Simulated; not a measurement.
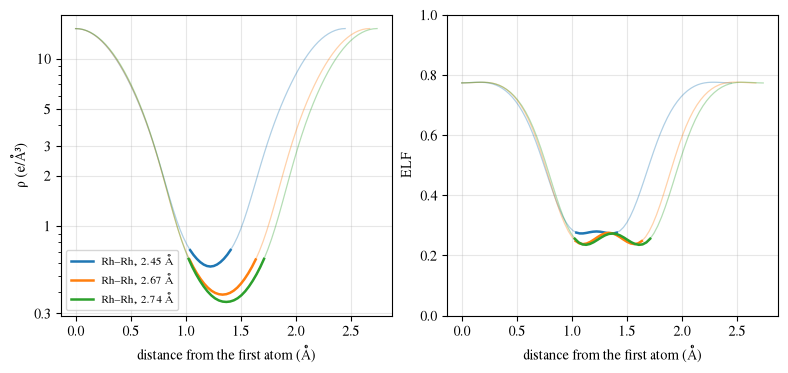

Figure. Rh. Valence electron density and ELF along straight lines between neighbouring atoms. Thin, pale parts lie inside the atomic spheres.

Space group P-1; changed on purpose from its base cell (all atoms moved at random, sigma 0.05 A a component, cell strained at random, sigma 0.06); not relaxed (largest force 1.4 eV/Å); computed pressure about −2 GPa in this cell; computed without spin polarisation.

Theory: DFT PBEsol, scalar-relativistic, plane waves, PAW.

In a PAW calculation such maps are meaningful between the atoms, not at the nuclei.

### What can be read from the curves?

Rh–Rh (2.45 Å): ρ at the midpoint is about 0.57 e/Å³; the ELF is about 0.30 at the midpoint (no shared electron pair shows on this line).
Rh–Rh (2.67 Å): ρ at the midpoint is about 0.39 e/Å³; the ELF is about 0.30 at the midpoint; no localised pair shows between them.
Rh–Rh (2.74 Å): ρ at the midpoint is about 0.35 e/Å³; the ELF is about 0.25 at the midpoint (no localised pair shows between them).

Time and hardware: the PBEsol single point behind this (2 atoms in its input) took 12 s of wall time on one thread of Intel Xeon 6975P-C (Granite Rapids), with a peak memory of 0.58 GiB. The host was shared, and the program was a development build.
